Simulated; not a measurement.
**P_Ga (0) in a 54-atom cell of GaN (F-43m)**

Aim: the structure, spin and electronic states of P_Ga in GaN (F-43m) with charge 0. The model is a cell of 54 host atoms with 1 Ga taken out and 1 P put in.

Method: plane-wave PAW DFT, r2SCAN; relaxation and single points of a defect supercell.

## Step 1: Set-up

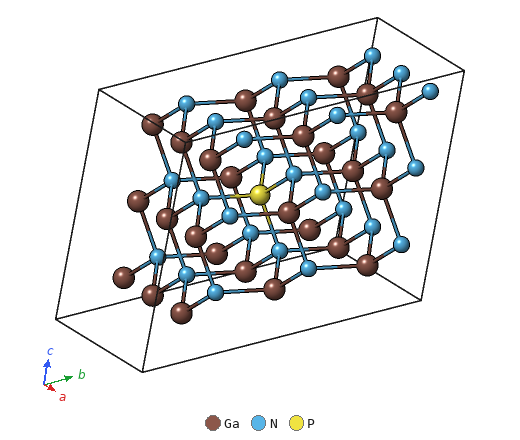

Start, viewed slightly off an axis; gallium brown, nitrogen blue, phosphorus yellow.

The cell holds 54 atoms: 26 Ga, 27 N and 1 P. Its edges and angles: a = 9.542 Å, b = 9.542 Å, c = 9.542 Å, α = 60.0°, β = 60.0°, γ = 60.0°. It derives from GaN (space group F-43m). Nearest the centre at fractional (0.333, 0.667, 0.667): P35 at 0.00 Å, N30 at 1.95 Å, N18 at 1.95 Å, N34 at 1.95 Å, N36 at 1.95 Å, Ga33 at 3.18 Å, Ga51 at 3.18 Å, Ga29 at 3.18 Å.

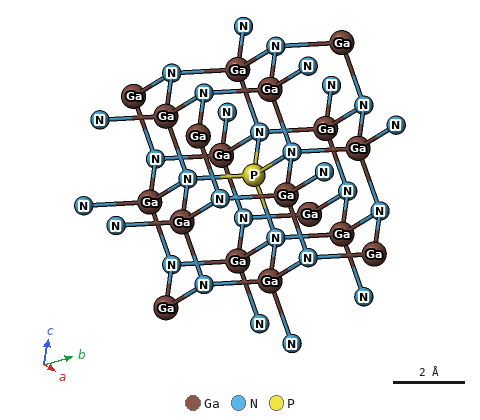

The atoms within 5 Å of the centre.

Structure file:

```xyz
54
Lattice="0.0000 6.7473 6.7473 6.7473 0.0000 6.7473 6.7473 6.7473 0.0000" Properties=species:S:1:pos:R:3 pbc="T T T"
Ga    0.0000    0.0000    0.0000
N     1.1245    1.1245    1.1245
Ga    2.2491    2.2491    0.0000
N     3.3736    3.3736    1.1245
Ga    4.4982    4.4982    0.0000
N     5.6227    5.6227    1.1245
Ga    2.2491    0.0000    2.2491
N     3.3736    1.1245    3.3736
Ga    4.4982    2.2491    2.2491
N     5.6227    3.3736    3.3736
Ga    6.7473    4.4982    2.2491
N     7.8718    5.6227    3.3736
Ga    4.4982    0.0000    4.4982
N     5.6227    1.1245    5.6227
Ga    6.7473    2.2491    4.4982
N     7.8718    3.3736    5.6227
Ga    8.9964    4.4982    4.4982
N    10.1209    5.6227    5.6227
Ga    0.0000    2.2491    2.2491
N     1.1245    3.3736    3.3736
Ga    2.2491    4.4982    2.2491
N     3.3736    5.6227    3.3736
Ga    4.4982    6.7473    2.2491
N     5.6227    7.8718    3.3736
Ga    2.2491    2.2491    4.4982
N     3.3736    3.3736    5.6227
Ga    4.4982    4.4982    4.4982
N     5.6227    5.6227    5.6227
Ga    6.7473    6.7473    4.4982
N     7.8718    7.8718    5.6227
Ga    4.4982    2.2491    6.7473
N     5.6227    3.3736    7.8718
Ga    6.7473    4.4982    6.7473
N     7.8718    5.6227    7.8718
P     8.9964    6.7473    6.7473
N    10.1209    7.8718    7.8718
Ga    0.0000    4.4982    4.4982
N     1.1245    5.6227    5.6227
Ga    2.2491    6.7473    4.4982
N     3.3736    7.8718    5.6227
Ga    4.4982    8.9964    4.4982
N     5.6227   10.1209    5.6227
Ga    2.2491    4.4982    6.7473
N     3.3736    5.6227    7.8718
Ga    4.4982    6.7473    6.7473
N     5.6227    7.8718    7.8718
Ga    6.7473    8.9964    6.7473
N     7.8718   10.1209    7.8718
Ga    4.4982    4.4982    8.9964
N     5.6227    5.6227   10.1209
Ga    6.7473    6.7473    8.9964
N     7.8718    7.8718   10.1209
Ga    8.9964    8.9964    8.9964
N    10.1209   10.1209   10.1209
```

Screening for the image-charge correction: ε∞ = 6.00, ε0 = 10.56, computed on the host (DFPT, PBEsol, on the r2SCAN cell), and a cell off the functional's own equilibrium shifts the ionic part.

The cell's shortest repeat is 9.5 Å.

## Step 2: Relaxation, r2SCAN

Random displacements of about 0.05 Å break the site symmetry at the start, so that the relaxation can reach a distorted minimum if there is one. Forces are taken on a 2×2×2 shifted mesh.

q0.relax/input.yaml reads:

```yaml
crystal:
  lattice:
    - [0.0, 2.24909694, 2.24909694]
    - [2.24909694, 0.0, 2.24909694]
    - [2.24909694, 2.24909694, 0.0]
  atoms:
    - { symbol: Ga, position: [0.0, 0.0, 0.0] }
    - { symbol: "N", position: [0.25, 0.25, 0.25] }
  supercell: [3, 3, 3]
  defects: [{ substitution: { at: 34, symbol: P } }]
basis:
  ecutwfc: 500
  xc_grid: 2
hamiltonian:
  xc: r2scan
  pseudopotentials: { kind: paw, paw: { folder: soft_1 } }
kpoints:
  mp_grid: { grid: [2, 2, 2], shift: [0.5, 0.5, 0.5] }
scf:
  occupations: { method: fixed }
  max_iter: 100
output:
  forces: true
  charged_corrections: { epsilon: 6.0, static_epsilon: 10.56 }
relax:
  f_tol: 0.02
  max_steps: 80
  random_displacement: { amplitude: 0.05, seed: 6652 }
checkpoint:
  write: "../q0.relax.run"
  compress: false
  write_wavefunctions: true
  write_every: 100000
```

Run with:

```sh
$ dft run input.yaml --threads 4 --pin off --max-ram 15073MiB --backend cpu --events-out ev --progress --plain --runs-dir out
```

Numbers of over 12 decimals in the logs are rounded to 6 here.

The log of the run:

```text
[... repeated set-up lines and file paths are left out, and long positions are rounded to six places ...]
Engine: dft, aarch64-unknown-linux-gnu
Pseudopotentials: kind: paw
Pseudopotential: Ga, paw, valence charge 13, recommended cutoff 500 eV (meta_gga), soft_1/Ga.paw
Pseudopotential: N, paw, valence charge 5, recommended cutoff 500 eV (meta_gga), soft_1/N.paw
Pseudopotential: P, paw, valence charge 5, recommended cutoff 500 eV (meta_gga), soft_1/P.paw
Functional definition: r2SCAN
  parameter k0 = 0.174
  parameter k1 = 0.065
  parameter a1 = 4.9479
  exchange = r2scan_x(k0 = k0, k1 = k1, a1 = a1)
  correlation = r2scan_c
Crystal: 54 atoms, lattice volume = 614.353 Å³
Basis set: ecut = 500 eV, 15593 PW (Γ), exchange–correlation on 144×144×144 points (8 copies of the dense FFT grid, shifted against one another)
Bands: 293, of which v1, the nominal top of the filled ones, is band 239 counted from 1 (238 counted from 0)
Symmetry: 1 space group operations
k-points: 4 of 8 (time reversal used)
Non-local potential: Ga, projectors of the file, l = 0: 2, l = 1: 2, l = 2: 3, l = 3: 1
Non-local potential: N, projectors of the file, l = 0: 2, l = 1: 2, l = 2: 1
Non-local potential: P, projectors of the file, l = 0: 2, l = 1: 2, l = 2: 1
PAW form: soft (Blöchl's): semilocal exchange-correlation on the pseudo side does not see the compensation charge
PAW frozen core: Ga, regenerated for the run's functional (the file was generated under x = pbe(κ = 0.804, μ = 0.219515), c = pbe(β = 0.066725))
PAW frozen core: N, regenerated for the run's functional (the file was generated under x = pbe(κ = 0.804, μ = 0.219515), c = pbe(β = 0.066725))
PAW frozen core: P, regenerated for the run's functional (the file was generated under x = pbe(κ = 0.804, μ = 0.219515), c = pbe(β = 0.066725))
PAW one-centre angular grid: Ga, 590 points (default); XC on 160 Gauss nodes
PAW one-centre angular grid: N, 302 points (default); XC on 160 Gauss nodes
PAW one-centre angular grid: P, 302 points (default); XC on 160 Gauss nodes
Initial density: superposition of atomic densities (chi_scale 0.1, normalization cell, long waves kept (reshape's long-wave potential 0.19 eV rms))
Initial wavefunctions: pseudopotential atomic-orbital guess
Functional: x = r2scan, c = r2scan; τ floored in thin density (d = 2e-4 eV/Å³)
SCF iter   1: F=—  HF=-109740.570007 eV  |F-HF|=—  |Δ(HF+E_count)|=         —  Δρ=1.17e-1  dr2=8.04e1  dr2_τ=7.82e0  ethr=3.10e-3  ⟨swp⟩=5.0  Hψ=3170  notcnv=0  defer=201
preconditioner: auto → Resta (q_TF=auto, 2.617 Å⁻¹)  ε∞=4.4  [insulator: Δε(μ)=0.528 eV  Ē_g=17.772 eV  n_scr=168 (ndim 8)  ℏωp=32.8 eV  f_vac=0.000  ε∞_Penn≈4.4]
SCF iter   2: F=—  HF=-109724.170191 eV  |F-HF|=—  |Δ(HF+E_count)|=    1.64e1  Δρ=5.20e-2  dr2=9.40e0  dr2_τ=1.19e0  ethr=3.10e-3  ⟨swp⟩=3.0  Hψ=2268  notcnv=0  defer=203
SCF iter   3: F=—  HF=-109724.928814 eV  |F-HF|=—  |Δ(HF+E_count)|=   7.59e-1  Δρ=2.10e-2  dr2=2.03e0  dr2_τ=1.58e-1  ethr=1.97e-3  ⟨swp⟩=2.0  Hψ=1455  notcnv=0  defer=204
SCF iter   4: F=—  HF=-109724.867565 eV  |F-HF|=—  |Δ(HF+E_count)|=   6.12e-2  Δρ=7.42e-3  dr2=3.93e-1  dr2_τ=6.96e-2  ethr=4.24e-4  ⟨swp⟩=3.2  Hψ=1959  notcnv=0  defer=208
SCF iter   5: F=—  HF=-109724.832605 eV  |F-HF|=—  |Δ(HF+E_count)|=   3.50e-2  Δρ=2.75e-3  dr2=2.73e-2  dr2_τ=1.63e-3  ethr=8.23e-5  ⟨swp⟩=3.0  Hψ=2245  notcnv=0  defer=208
SCF iter   6: F=—  HF=-109724.850128 eV  |F-HF|=—  |Δ(HF+E_count)|=   1.75e-2  Δρ=8.93e-4  dr2=5.84e-3  dr2_τ=5.94e-4  ethr=5.71e-6  ⟨swp⟩=2.8  Hψ=1948  notcnv=0  defer=208
SCF iter   7: F=—  HF=-109724.849018 eV  |F-HF|=—  |Δ(HF+E_count)|=   1.11e-3  Δρ=2.08e-4  dr2=2.69e-4  dr2_τ=2.61e-5  ethr=1.22e-6  ⟨swp⟩=2.8  Hψ=1945  notcnv=0  defer=208
SCF iter   8: F=—  HF=-109724.849171 eV  |F-HF|=—  |Δ(HF+E_count)|=   1.53e-4  Δρ=8.12e-5  dr2=3.89e-5  dr2_τ=5.19e-6  ethr=5.63e-8  ⟨swp⟩=3.0  Hψ=1967  notcnv=0  defer=208
SCF iter   9: F=-109724.849185 eV  HF=-109724.849186 eV  |F-HF|=1.71e-6  |Δ(HF+E_count)|=   1.57e-5  Δρ=3.30e-5  dr2=5.73e-6  dr2_τ=6.71e-7  ethr=2.09e-9  ⟨swp⟩=5.0  Hψ=3954  notcnv=0
SCF 1 converged in 9 iterations: F = -109724.849185 eV  dr2 = 5.73e-6
  greatest PAW one-centre occupation: 0.994 electrons in one spin orbital (limit 2), on the Ga atom at site 0 (counted from 0), in its partial waves of l = 2
relax step   1: F+E_penalty+E_count = -109724.84918478 eV  Δ(F+E_penalty+E_count) = +0.000e0 eV  max|allowed force component| = 1.455e0 eV/Å  Δτ_max = 0.0000 Å  (9 SCF iters, dr2 threshold 1.00e-5 eV, accepted)
[... the SCF cycles and remarks between the steps are left out from here to the last step ...]
relax step   2: F+E_penalty+E_count = -109725.69107654 eV  Δ(F+E_penalty+E_count) = -8.419e-1 eV  max|allowed force component| = 8.113e-1 eV/Å  Δτ_max = 0.0467 Å  (7 SCF iters, dr2 threshold 1.00e-4 eV, accepted)
relax step   3: F+E_penalty+E_count = -109726.09408830 eV  Δ(F+E_penalty+E_count) = -4.030e-1 eV  max|allowed force component| = 7.377e-1 eV/Å  Δτ_max = 0.1708 Å  (7 SCF iters, dr2 threshold 4.11e-5 eV, accepted)
relax step   4: F+E_penalty+E_count = -109726.22099112 eV  Δ(F+E_penalty+E_count) = -1.269e-1 eV  max|allowed force component| = 8.834e-1 eV/Å  Δτ_max = 0.1952 Å  (6 SCF iters, dr2 threshold 1.00e-4 eV, accepted)
relax step   5: F+E_penalty+E_count = -109726.32694670 eV  Δ(F+E_penalty+E_count) = -1.060e-1 eV  max|allowed force component| = 4.896e-1 eV/Å  Δτ_max = 0.0755 Å  (6 SCF iters, dr2 threshold 1.00e-4 eV, accepted)
relax step   6: F+E_penalty+E_count = -109726.55110978 eV  Δ(F+E_penalty+E_count) = -2.242e-1 eV  max|allowed force component| = 1.499e0 eV/Å  Δτ_max = 0.1416 Å  (6 SCF iters, dr2 threshold 7.36e-5 eV, accepted)
relax step   7: F+E_penalty+E_count = -109726.80265476 eV  Δ(F+E_penalty+E_count) = -2.515e-1 eV  max|allowed force component| = 1.355e-1 eV/Å  Δτ_max = 0.1179 Å  (6 SCF iters, dr2 threshold 1.00e-4 eV, accepted)
relax step   8: F+E_penalty+E_count = -109726.80827875 eV  Δ(F+E_penalty+E_count) = -5.624e-3 eV  max|allowed force component| = 3.908e-2 eV/Å  Δτ_max = 0.0101 Å  (6 SCF iters, dr2 threshold 1.15e-6 eV, accepted)
relax step   9: F+E_penalty+E_count = -109726.80869002 eV  Δ(F+E_penalty+E_count) = -4.113e-4 eV  max|allowed force component| = 6.545e-2 eV/Å  Δτ_max = 0.0056 Å  (6 SCF iters, accepted)
SCF iter   1: F=—  HF=-109726.808954 eV  |F-HF|=—  |Δ(HF+E_count)|=         —  Δρ=2.78e-4  dr2=2.73e-4  dr2_τ=8.97e-4  ethr=8.21e-7  ⟨swp⟩=4.0  Hψ=2641  notcnv=0  defer=207
SCF iter   2: F=—  HF=-109726.809048 eV  |F-HF|=—  |Δ(HF+E_count)|=   9.39e-5  Δρ=1.43e-4  dr2=7.06e-5  dr2_τ=2.97e-6  ethr=5.72e-8  ⟨swp⟩=2.0  Hψ=2232  notcnv=0  defer=207
SCF iter   3: F=—  HF=-109726.808984 eV  |F-HF|=—  |Δ(HF+E_count)|=   6.42e-5  Δρ=3.97e-5  dr2=7.72e-6  dr2_τ=1.34e-6  ethr=1.48e-8  ⟨swp⟩=2.5  Hψ=1930  notcnv=0  defer=203
SCF iter   4: F=—  HF=-109726.808984 eV  |F-HF|=—  |Δ(HF+E_count)|=   2.90e-7  Δρ=1.13e-5  dr2=5.44e-7  dr2_τ=4.74e-8  ethr=1.62e-9  ⟨swp⟩=2.5  Hψ=1930  notcnv=0  defer=203
SCF iter   5: F=-109726.808984 eV  HF=-109726.808984 eV  |F-HF|=4.73e-8  |Δ(HF+E_count)|=   1.74e-7  Δρ=3.91e-6  dr2=9.32e-8  dr2_τ=7.31e-9  ethr=2.09e-11  ⟨swp⟩=4.8  Hψ=4051  notcnv=0
SCF 10 converged in 5 iterations: F = -109726.808984 eV  dr2 = 9.32e-8
relax step  10: F+E_penalty+E_count = -109726.80898435 eV  Δ(F+E_penalty+E_count) = -2.943e-4 eV  max|allowed force component| = 1.193e-2 eV/Å  Δτ_max = 0.0040 Å  (5 SCF iters, accepted)
NSCF: frozen V_eff on 4 k-points
the band table was solved once a step of the walk had ended and its energy, with any forces and stress, was formed, with the checks that follow a solve (4826 applications of the Hamiltonian). They found nothing against the state; [...]
iter 1 solved again at ethr=1.95e-11 eV; its pass at ethr=3.10e-3 eV (dr2=9.33e-8 eV) is discarded
SCF iter   1: F=—  HF=-109726.808984 eV  |F-HF|=—  |Δ(HF+E_count)|=         —  Δρ=3.91e-6  dr2=9.32e-8  dr2_τ=7.30e-9  ethr=1.95e-11  ⟨swp⟩=1.0  Hψ=3252  notcnv=0
SCF iter   2: F=-109726.808984 eV  HF=-109726.808984 eV  |F-HF|=7.71e-9  |Δ(HF+E_count)|=   8.50e-9  Δρ=2.06e-6  dr2=2.66e-8  dr2_τ=1.34e-9  ethr=1.95e-11  ⟨swp⟩=4.0  Hψ=3613  notcnv=0
SCF 11 converged in 2 iterations: F = -109726.808984 eV  dr2 = 2.66e-8
NSCF: frozen V_eff on 4 k-points
the band table was solved once a step of the walk had ended and its energy, with any forces and stress, was formed, with the checks that follow a solve (3553 applications of the Hamiltonian). They found nothing against the state; [...]
SCF converged after 2 iterations
Free energy (F): -109726.808984 eV
Harris-Foulkes:  -109726.808984 eV  (|F-HF|=7.71e-9)
Internal energy: -109726.808984 eV  (E = F + TS)
E sigma→0 (E₀):  -109726.808984 eV
Fermi energy:    12.969138 eV
--- Per-component energies (eV) ---
  E_band       = -397.077547
  E_kinetic    = 6459.385439
  E_local      = -37358.087636  (includes V_loc(G=0)·N_el)
  E_nonlocal   = -1319.467280
  E_hartree    = 23586.818515
  E_xc         = -3142.957145
  E_vxc        = -3796.006518  (∫ρ·V_xc dr)
  E_paw        = -56361.129065  (= ΣΔE_a)
  E_vpaw       = -11763.953058  (= ΣTr[D̂ρ^β])
  E_aug_tail   = 0.000538  (compensation charges beyond the density's cutoff)
  E_vtau       = 207.414306  (kinetic-family band-sum trace: ∫τ·v_τ [+ j·A + Jᵃ·Aᵃ] dr)
  E_ewald      = -41573.503558
  E_core_change = -17.868791  (= ΣΔE_core)
  E_smearing   = -0.000000  (= −TS)
  E_closure    = -0.000000  (closes the sum)
  Σ components = -109726.808984   (vs F -109726.808984, Δ=0.00e0)
--- Forces (eV/Å), atoms counted from 1 ---
  atom   1  Ga     0.00054754     0.00044952     0.00081868
  atom   2  N      0.00029497    -0.00007467    -0.00037096
  [... 14 atoms left out ...]
  atom  17  Ga    -0.00106679     0.00245321     0.00389001
  atom  18  N     -0.00595875    -0.00041483     0.00129429
  [... 6 atoms left out ...]
  atom  25  Ga    -0.00091356    -0.00133086    -0.00000212
  [... 3 atoms left out ...]
  atom  29  Ga     0.00244828    -0.00099779     0.00342557
  atom  30  N     -0.00301380    -0.00471340    -0.00069309
  [... 2 atoms left out ...]
  atom  33  Ga     0.00580280     0.00575589    -0.00035407
  atom  34  N      0.00327162     0.00149883    -0.00522738
  atom  35  P     -0.00879164    -0.01188241    -0.00220645
  atom  36  N      0.00256202     0.00142021     0.00452271
  [... 10 atoms left out ...]
  atom  47  Ga     0.00059174    -0.00259266    -0.00077359
  [... 7 atoms left out ...]
  max |Σ_I F_I| component: 4.44e-3 eV/Å
--- Band table (eV) ---
  k-point 0: bands = ["-9.2264", "-7.1244", "-6.8061", "-6.7640", [... 285 left out ...] "18.8045", "18.9213", "19.1129", "19.1132"]
  k-point 1: bands = ["-9.2218", "-7.0356", "-6.8969", "-6.7985", [... 285 left out ...] "18.4098", "18.8243", "18.9701", "19.1226"]
  [... further k-points left out ...]
--- Relaxed structure (10 steps of the walk, 10 accepted, 0 SCFs on fresh bases) ---
  F+E_penalty+E_count = -109726.80898435 eV   max|allowed force component| = 1.193e-2 eV/Å
  atoms:
    - { symbol: Ga, position: [-0.000641, 0.000677, -0.000101] }
    - { symbol: N, position: [0.082778, 0.083709, 0.082927] }
    [... 14 atoms left out ...]
    - { symbol: Ga, position: [0.001261, 0.665115, 0.664352] }
    - { symbol: N, position: [0.115693, 0.739389, 0.738645] }
    [... 6 atoms left out ...]
    - { symbol: Ga, position: [0.331685, 0.334813, 0.001119] }
    [... 3 atoms left out ...]
    - { symbol: Ga, position: [0.331616, 0.334757, 0.664352] }
    - { symbol: N, position: [0.405877, 0.449215, 0.738647] }
    [... 2 atoms left out ...]
    - { symbol: Ga, position: [0.331611, 0.665119, 0.333970] }
    - { symbol: N, position: [0.405896, 0.739386, 0.448425] }
    - { symbol: P, position: [0.333334, 0.666831, 0.666087] }
    - { symbol: N, position: [0.406059, 0.739552, 0.738824] }
    [... 10 atoms left out ...]
    - { symbol: Ga, position: [0.668398, 0.334793, 0.664421] }
    [... 7 atoms left out ...]
```

Wall time 8.7 min (4 threads of Arm Neoverse V1, shared host); peak memory 5.2 GiB.

The steps of the relaxation:

| step | energy less that of the first step (eV) | largest force component (eV/Å) |
| --- | --- | --- |
| 1 | 0.0000 | 1.4550 |
| 2 | -0.8419 | 0.8113 |
| 3 | -1.2449 | 0.7377 |
| 4 | -1.3718 | 0.8834 |
| 5 | -1.4778 | 0.4896 |
| 6 | -1.7019 | 1.4993 |
| 7 | -1.9535 | 0.1355 |
| 8 | -1.9591 | 0.0391 |
| 9 | -1.9595 | 0.0655 |
| 10 | -1.9598 | 0.0119 |

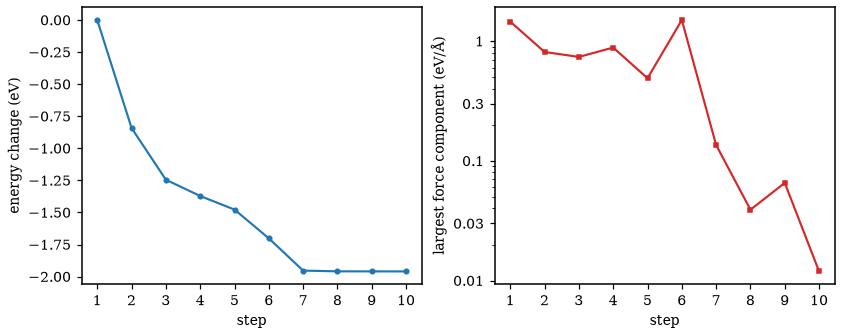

Energy and largest force along the relaxation.

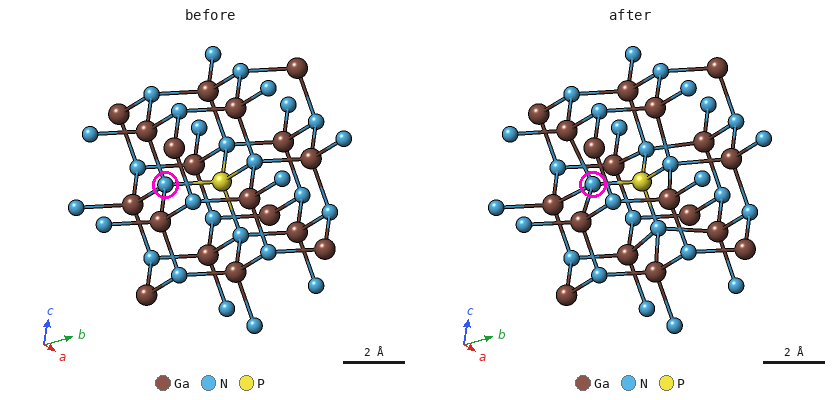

Before and after: the atoms that start within 5 Å of the centre. N30, which moves most, is ringed if it is among them.

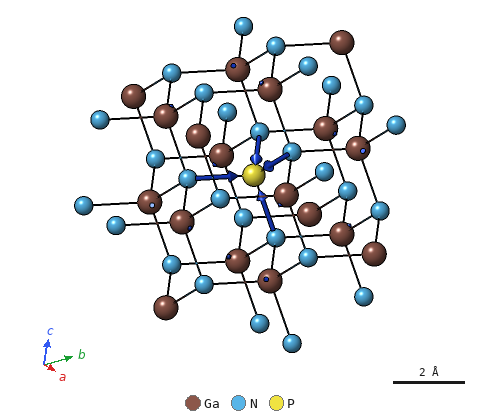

Displacements in the relaxation from the typed sites near the centre, exaggerated, the mean shift taken out; the longest in the cell stands for 0.25 Å.

The atoms that moved most (Å, from the sites as typed, ahead of the random displacement, the mean shift of all atoms taken out):

```csv
atom,dx,dy,dz,length
N30,0.147,-0.145,0.146,0.253
N34,0.146,0.146,-0.145,0.253
N18,-0.145,0.146,0.146,0.253
N36,-0.142,-0.142,-0.143,0.247
Ga31,0.001,0.001,-0.023,0.023
Ga23,0.001,-0.023,0.001,0.023
Ga53,-0.023,0.001,0.001,0.023
Ga33,-0.003,-0.003,-0.023,0.023
```

The largest force component ends at 0.0119 eV/Å, within the tolerance of 0.02 eV/Å. The energy fell by 1.96 eV, counted from the randomly displaced start.

Neighbours of P35 at the end:

```csv
atom,distance (Å)
N30,1.695
N18,1.696
N34,1.696
N36,1.700
Ga31,3.182
Ga23,3.182
Ga53,3.182
Ga25,3.183
Ga13,3.183
Ga47,3.183
Ga5,3.183
Ga51,3.183
Ga21,3.184
Ga17,3.185
Ga29,3.185
Ga33,3.186
```

(Part 1 of 2 ends here.)

[Logs are printed without paths, hosts, clocks, repeated set-up lines and the standing remarks that a program may print on its own settings, such as how far it seeks lower states.]

[Hosts, paths, dates, database ids (printed as entryN), source tags and the programs' standing remarks are cut or masked in the printed files.]

[A defect's name tells the site on which it was built; relaxed atoms can leave that site.]

[For some hosts the program warned that the k-mesh of the response run may be too coarse for force constants and the static dielectric constant; such warnings are not shown here.]
